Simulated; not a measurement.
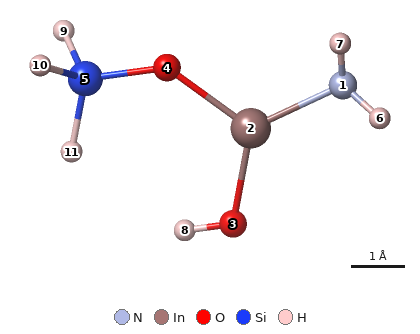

The starting structure (ball-and-stick view, seen at an oblique angle; atoms are numbered from 1 in the order of the input). Sticks mark near contacts. Bond lengths as drawn: H–N 1.01 Å, H–O 0.96 Å, H–Si 1.49 to 1.50 Å, In–N 2.00 Å, In–O 1.97 to 1.99 Å and O–Si 1.62 Å.

# Molecular dynamics, with input and output: InSiNH₆O₂ (part 1 of 2)

The run: molecular dynamics of InSiNH₆O₂, SMILES [NH2][In]([OH])[O][SiH3]. Method and program: RKS revPBE-d3bjatm/def2-SVP.

The geometry comes from this level: PBE0-D4/def2-TZVP. Figures and captions count atoms from 1; the log counts them from 0 in places.

**Input file**
```yaml
crystal:
  periodic: [false, false, false]
  atoms:
    - {symbol: N, position_ang: [-0.956095, 2.740394, -0.146943]}
    - {symbol: In, position_ang: [0.033727, 1.022603, -0.403935]}
    - {symbol: O, position_ang: [1.391870, 0.617680, -1.775085]}
    - {symbol: O, position_ang: [-0.505886, -0.543537, 0.692482]}
    - {symbol: Si, position_ang: [-0.067973, -2.106412, 0.742780]}
    - {symbol: H, position_ang: [-0.451687, 3.575472, -0.409958]}
    - {symbol: H, position_ang: [-1.339903, 2.864062, 0.779850]}
    - {symbol: H, position_ang: [1.651981, -0.307271, -1.743780]}
    - {symbol: H, position_ang: [-1.231421, -2.994207, 0.469484]}
    - {symbol: H, position_ang: [0.493068, -2.458122, 2.076554]}
    - {symbol: H, position_ang: [0.982319, -2.410672, -0.281460]}
basis:
  gaussian: {orbitals: def2-SVP}
hamiltonian: {xc: {name: revPBE}, dispersion: d3bjatm}
md: {timestep: 1 fs, n_steps: 20, ensemble: nve, temperature: 1000, initial_velocities: maxwell_boltzmann, seed: 111}
```

Hardware: 4 threads of Arm Neoverse V2, 23 GiB of memory available, shared host.

Launch command:
```bash
dft run in.yaml --threads 4 --pin off --events-out ev --progress --plain --max-ram 10444MiB
```

**The program's output**
```
Functional definition: revPBE
  name "revPBE"
  cite "Zhang & Yang, Phys. Rev. Lett. 80, 890 (1998) doi:10.1103/PhysRevLett.80.890"
  cite "Perdew, Burke & Ernzerhof, Phys. Rev. Lett. 77, 3865 (1996) doi:10.1103/PhysRevLett.77.3865"
  parameter kappa = 1.245
  parameter beta = 0.06672455060314922
  exchange = pbe_x(kappa = kappa, mu = beta*pi^2/3)
  correlation = pbe_c(beta = beta)
1318 factors; their error is unknown
mean field evaluation 1: about -18704.6406 eV, gradient 1.0e2 eV
mean field evaluation 2: about -18595.8869 eV, gradient 2.3e2 eV
mean field evaluation 4: about -18724.1767 eV, gradient 2.5e1 eV
mean field evaluation 8: about -18725.5500 eV, gradient 1.5e-1 eV
mean field evaluation 16: about -18725.4857 eV, gradient 3.0e-4 eV
mean field -18725.48568337 eV, -688.1489062737 hartree, gradient 6.6e-5 eV, S^2 0.000000; 0 other end points of the search recorded, 0 dependent functions left out
the calculation of the forces begins
reference -18725.48574770 eV, -688.1489086379 hartree; 32, 32 occupied and 84, 84 virtual orbitals, 1318 factors
md step     0: t =     0.00 fs  T =  1000.0 K  F+E_penalty+E_count = -18725.96972537 eV  E_kin = 1.163340 eV  conserved = -18724.80638538 eV  (28 SCF iters)
these checks for a lower state are left out or cut short: starts, cluster_reference, orbital_swaps, neighbouring_geometries, increment
1318 factors; their error is unknown
mean field -18725.41621257 eV, -688.1463532688 hartree, gradient 1.0e-5 eV, S^2 0.000000; 0 other end points of the search recorded, 0 dependent functions left out
[... from here on the field's lines of each further geometry are left out, up to the last ...]
md step     1: t =     1.00 fs  T =   947.2 K  F+E_penalty+E_count = -18725.90052398 eV  E_kin = 1.101916 eV  conserved = -18724.79860811 eV  (32 SCF iters, 3 dispersion substeps)
md step     2: t =     2.00 fs  T =   894.3 K  F+E_penalty+E_count = -18725.83703007 eV  E_kin = 1.040360 eV  conserved = -18724.79667022 eV  (32 SCF iters, 3 dispersion substeps)
md step     3: t =     3.00 fs  T =   862.5 K  F+E_penalty+E_count = -18725.80697797 eV  E_kin = 1.003434 eV  conserved = -18724.80354380 eV  (32 SCF iters, 3 dispersion substeps)
md step     4: t =     4.00 fs  T =   788.9 K  F+E_penalty+E_count = -18725.72158848 eV  E_kin = 0.917719 eV  conserved = -18724.80386900 eV  (32 SCF iters, 3 dispersion substeps)
md step     5: t =     5.00 fs  T =   665.9 K  F+E_penalty+E_count = -18725.57238674 eV  E_kin = 0.774658 eV  conserved = -18724.79772911 eV  (33 SCF iters, 3 dispersion substeps)
md step     6: t =     6.00 fs  T =   561.0 K  F+E_penalty+E_count = -18725.44638137 eV  E_kin = 0.652676 eV  conserved = -18724.79370534 eV  (33 SCF iters, 3 dispersion substeps)
md step     7: t =     7.00 fs  T =   523.6 K  F+E_penalty+E_count = -18725.40452192 eV  E_kin = 0.609143 eV  conserved = -18724.79537931 eV  (32 SCF iters, 3 dispersion substeps)
md step     8: t =     8.00 fs  T =   533.5 K  F+E_penalty+E_count = -18725.42160121 eV  E_kin = 0.620686 eV  conserved = -18724.80091506 eV  (33 SCF iters, 3 dispersion substeps)
md step     9: t =     9.00 fs  T =   526.2 K  F+E_penalty+E_count = -18725.41628914 eV  E_kin = 0.612132 eV  conserved = -18724.80415680 eV  (32 SCF iters, 3 dispersion substeps)
md step    10: t =    10.00 fs  T =   472.0 K  F+E_penalty+E_count = -18725.34828860 eV  E_kin = 0.549134 eV  conserved = -18724.79915485 eV  (32 SCF iters, 3 dispersion substeps)
md step    11: t =    11.00 fs  T =   432.8 K  F+E_penalty+E_count = -18725.29589906 eV  E_kin = 0.503443 eV  conserved = -18724.79245558 eV  (31 SCF iters, 3 dispersion substeps)
md step    12: t =    12.00 fs  T =   475.9 K  F+E_penalty+E_count = -18725.35061244 eV  E_kin = 0.553683 eV  conserved = -18724.79692908 eV  (31 SCF iters, 3 dispersion substeps)
md step    13: t =    13.00 fs  T =   558.8 K  F+E_penalty+E_count = -18725.45303422 eV  E_kin = 0.650020 eV  conserved = -18724.80301439 eV  (32 SCF iters, 3 dispersion substeps)
md step    14: t =    14.00 fs  T =   611.9 K  F+E_penalty+E_count = -18725.51323323 eV  E_kin = 0.711905 eV  conserved = -18724.80132790 eV  (32 SCF iters, 3 dispersion substeps)
md step    15: t =    15.00 fs  T =   643.7 K  F+E_penalty+E_count = -18725.54659910 eV  E_kin = 0.748897 eV  conserved = -18724.79770209 eV  (32 SCF iters, 3 dispersion substeps)
md step    16: t =    16.00 fs  T =   693.4 K  F+E_penalty+E_count = -18725.60411226 eV  E_kin = 0.806629 eV  conserved = -18724.79748290 eV  (32 SCF iters, 3 dispersion substeps)
md step    17: t =    17.00 fs  T =   762.5 K  F+E_penalty+E_count = -18725.68800190 eV  E_kin = 0.887034 eV  conserved = -18724.80096818 eV  (30 SCF iters, 3 dispersion substeps)
md step    18: t =    18.00 fs  T =   807.6 K  F+E_penalty+E_count = -18725.74425273 eV  E_kin = 0.939518 eV  conserved = -18724.80473462 eV  (33 SCF iters, 3 dispersion substeps)
md step    19: t =    19.00 fs  T =   786.3 K  F+E_penalty+E_count = -18725.71820604 eV  E_kin = 0.914689 eV  conserved = -18724.80351696 eV  (33 SCF iters, 3 dispersion substeps)
the calculation of the forces begins
reference -18725.16470071 eV, -688.1371103785 hartree; 32, 32 occupied and 84, 84 virtual orbitals, 1318 factors
1318 factors; their error is unknown
mean field evaluation 192: about -18725.2245 eV, gradient 4.3e-2 eV
mean field -18725.16463548 eV, -688.1371079814 hartree, gradient 2.4e-5 eV, S^2 0.000000; 1 other end points of the search recorded, 0 dependent functions left out
the calculation of the forces begins
reference -18725.16470071 eV, -688.1371103785 hartree; 32, 32 occupied and 84, 84 virtual orbitals, 1318 factors
md step    20: t =    20.00 fs  T =   720.1 K  F+E_penalty+E_count = -18725.63419972 eV  E_kin = 0.837741 eV  conserved = -18724.79645887 eV  (32 SCF iters, 3 dispersion substeps)
```

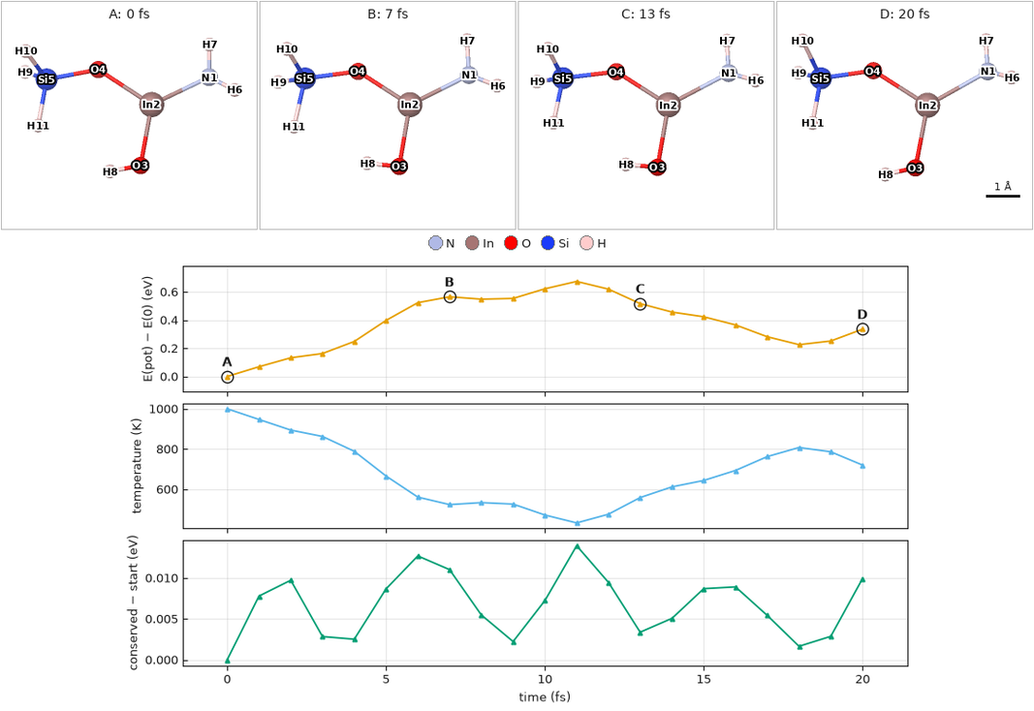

Frames of the molecular dynamics (ball-and-stick, seen at a tilt) above the curves, on which the letters mark them. The trajectory kept here has 21 frames over 20 fs. The temperature starts at 1000 K, ranges from 433 to 1000 K and averages 633 K over the second half. The potential energy ends 0.336 eV above its first value. The conserved quantity stays within 0.014 eV. After an unweighted best fit of the last frame on the first, the root-mean-square displacement is 0.22 Å, and H6 has moved furthest (0.36 Å).

```
Total energy: -18725.63426495 eV, -688.1543665460 hartree
Atom 0 at    -0.858318     2.891422     0.073187 Å, force     0.689617    -2.081368    -2.225191 eV/Å
Atom 1 at    -0.014543     1.010940    -0.456610 Å, force     0.718203     1.733087    -0.266314 eV/Å
Atom 2 at     1.563993     0.617010    -1.752390 Å, force    -0.732487     1.118822     0.330673 eV/Å
Atom 3 at    -0.465076    -0.556534     0.678225 Å, force    -0.861505     0.266200     0.223675 eV/Å
Atom 4 at    -0.046362    -2.133045     0.807292 Å, force     1.112558    -0.814130     1.374925 eV/Å
Atom 5 at    -0.314874     3.723735     0.076767 Å, force     1.022934     0.980816    -0.141814 eV/Å
Atom 6 at    -1.470791     2.886722     0.837685 Å, force    -1.299431    -0.246234     1.799908 eV/Å
Atom 7 at     1.678531    -0.336094    -1.824624 Å, force    -0.000425    -0.805385     0.072824 eV/Å
Atom 8 at    -1.184157    -3.077500     0.466753 Å, force     0.248616     0.054529    -0.198142 eV/Å
Atom 9 at     0.286886    -2.380142     2.358533 Å, force    -0.174803     0.011332    -1.262670 eV/Å
Atom 10 at     1.266487    -2.358687    -0.014664 Å, force    -0.723277    -0.217669     0.292127 eV/Å
Dipole moment:    -0.150852     0.221954    -0.027095 e Å
```

**Trajectory as extended XYZ (Å, eV, eV/Å), 21 frames, from step=0 to step=20**
```
11
Properties=species:S:1:pos:R:3:forces:R:3 step=0 time_fs=0.0 energy=-18725.96972 temperature=1000.0
N    -0.9561    2.7404   -0.1469   -0.5342   0.0392  -0.3815
In    0.0337    1.0226   -0.4039    0.0478   0.2930   0.0598
O     1.3919    0.6177   -1.7751    0.5056   0.5980  -0.8065
O    -0.5059   -0.5435    0.6925   -0.7083   0.6293   0.5211
Si   -0.0680   -2.1064    0.7428    0.2646  -0.9616   0.0390
H    -0.4517    3.5755   -0.4100    0.3545   0.5690  -0.1629
H    -1.3399    2.8641    0.7799   -0.2475   0.0917   0.6400
H     1.6520   -0.3073   -1.7438    0.1821  -0.7640   0.0725
H    -1.2314   -2.9942    0.4695   -0.2615  -0.2532  -0.0571
H     0.4931   -2.4581    2.0766    0.1386  -0.1276   0.3147
H     0.9823   -2.4107   -0.2815    0.2584  -0.1139  -0.2392
11
Properties=species:S:1:pos:R:3:forces:R:3 step=1 time_fs=1.0 energy=-18725.90052 temperature=947.2
N    -0.9497    2.7517   -0.1336   -0.2768  -1.0455  -1.4143
In    0.0311    1.0199   -0.4060    0.0229   0.7965  -0.1068
O     1.4005    0.6204   -1.7735    0.3986   0.7598  -0.7250
O    -0.4972   -0.5370    0.6848   -0.8169   0.2568   0.6718
Si   -0.0707   -2.1048    0.7474    0.9024  -1.0311   0.1846
H    -0.4625    3.5779   -0.3864    0.7913   1.2885  -0.3943
H    -1.3483    2.8526    0.7590   -0.8417   0.2430   1.8993
H     1.6115   -0.3119   -1.7128    0.2913  -1.0003   0.0154
H    -1.1914   -3.0200    0.4289   -0.4361  -0.2527   0.0331
H     0.5137   -2.4422    2.1107   -0.1294  -0.0279  -0.1742
H     0.9895   -2.4274   -0.2909    0.0943   0.0128   0.0104
11
Properties=species:S:1:pos:R:3:forces:R:3 step=2 time_fs=2.0 energy=-18725.83703 temperature=894.3
N    -0.9435    2.7623   -0.1212   -0.0892  -1.3785  -1.6920
In    0.0285    1.0173   -0.4081    0.0276   1.2924  -0.2708
O     1.4095    0.6236   -1.7724    0.4358   0.2178  -0.5979
O    -0.4890   -0.5304    0.6775   -0.9182  -0.1550   0.8328
Si   -0.0731   -2.1035    0.7521    1.3784  -1.1106   0.2462
H    -0.4657    3.5926   -0.3666    0.8503   1.3970  -0.3905
H    -1.3648    2.8434    0.7563   -1.0132   0.2765   2.1615
H     1.5738   -0.3262   -1.6817    0.2550  -0.5351  -0.0911
H    -1.1556   -3.0483    0.3886   -0.5140  -0.1817   0.1403
H     0.5331   -2.4266    2.1432   -0.3607   0.0385  -0.5784
H     0.9975   -2.4441   -0.3002   -0.0519   0.1388   0.2399
11
Properties=species:S:1:pos:R:3:forces:R:3 step=3 time_fs=3.0 energy=-18725.80698 temperature=862.5
N    -0.9374    2.7719   -0.1100   -0.1521  -0.8947  -1.0009
In    0.0259    1.0147   -0.4102    0.0630   1.7634  -0.4298
O     1.4186    0.6269   -1.7716    0.4651  -0.6729  -0.4067
O    -0.4814   -0.5238    0.6707   -1.0119  -0.5823   0.9983
Si   -0.0751   -2.1026    0.7569    1.6634  -1.1999   0.2111
H    -0.4607    3.6207   -0.3505    0.4992   0.7928  -0.1439
H    -1.3910    2.8369    0.7743   -0.5475   0.2325   1.2040
H     1.5386   -0.3455   -1.6515    0.2201   0.2811  -0.2611
H    -1.1247   -3.0783    0.3496   -0.5038  -0.0401   0.2683
H     0.5490   -2.4105    2.1702   -0.5364   0.0689  -0.8622
H     1.0050   -2.4594   -0.3072   -0.1590   0.2513   0.4230
11
Properties=species:S:1:pos:R:3:forces:R:3 step=4 time_fs=4.0 energy=-18725.72159 temperature=788.9
N    -0.9313    2.7809   -0.0995   -0.3641  -0.0958   0.0077
In    0.0234    1.0123   -0.4123    0.1177   2.2033  -0.5818
O     1.4281    0.6298   -1.7710    0.4006  -1.4313  -0.1924
O    -0.4744   -0.5176    0.6646   -1.0969  -0.9975   1.1597
Si   -0.0765   -2.1021    0.7617    1.7798  -1.2875   0.0919
H    -0.4510    3.6564   -0.3358   -0.0047  -0.1173   0.1778
H    -1.4225    2.8326    0.8039    0.2080   0.1970  -0.1540
H     1.5055   -0.3622   -1.6238    0.2680   0.9710  -0.4489
H    -1.0987   -3.1087    0.3132   -0.4375   0.1487   0.4106
H     0.5598   -2.3938    2.1889   -0.6516   0.0675  -1.0195
H     1.0111   -2.4723   -0.3101   -0.2194   0.3418   0.5488
11
Properties=species:S:1:pos:R:3:forces:R:3 step=5 time_fs=5.0 energy=-18725.57239 temperature=665.9
N    -0.9255    2.7898   -0.0889   -0.5530   0.5309   0.7504
In    0.0208    1.0101   -0.4145    0.1750   2.6110  -0.7228
O     1.4378    0.6319   -1.7706    0.2532  -1.8032  -0.0069
O    -0.4680   -0.5119    0.6591   -1.1712  -1.3748   1.3074
Si   -0.0773   -2.1021    0.7666    1.7692  -1.3522  -0.0909
H    -0.4413    3.6909   -0.3194   -0.4040  -0.8810   0.4167
H    -1.4519    2.8302    0.8319    0.8367   0.1934  -1.1689
H     1.4749   -0.3696   -1.6004    0.3870   1.2816  -0.6004
H    -1.0768   -3.1376    0.2807   -0.3532   0.3493   0.5529
H     0.5644   -2.3765    2.1979   -0.7065   0.0397  -1.0531
H     1.0150   -2.4820   -0.3078   -0.2331   0.4053   0.6155
```

The run behind this (11 atoms in its input) needed 26 s of wall time on 4 threads of Arm Neoverse V2. The machine was shared, and the program was a development build.
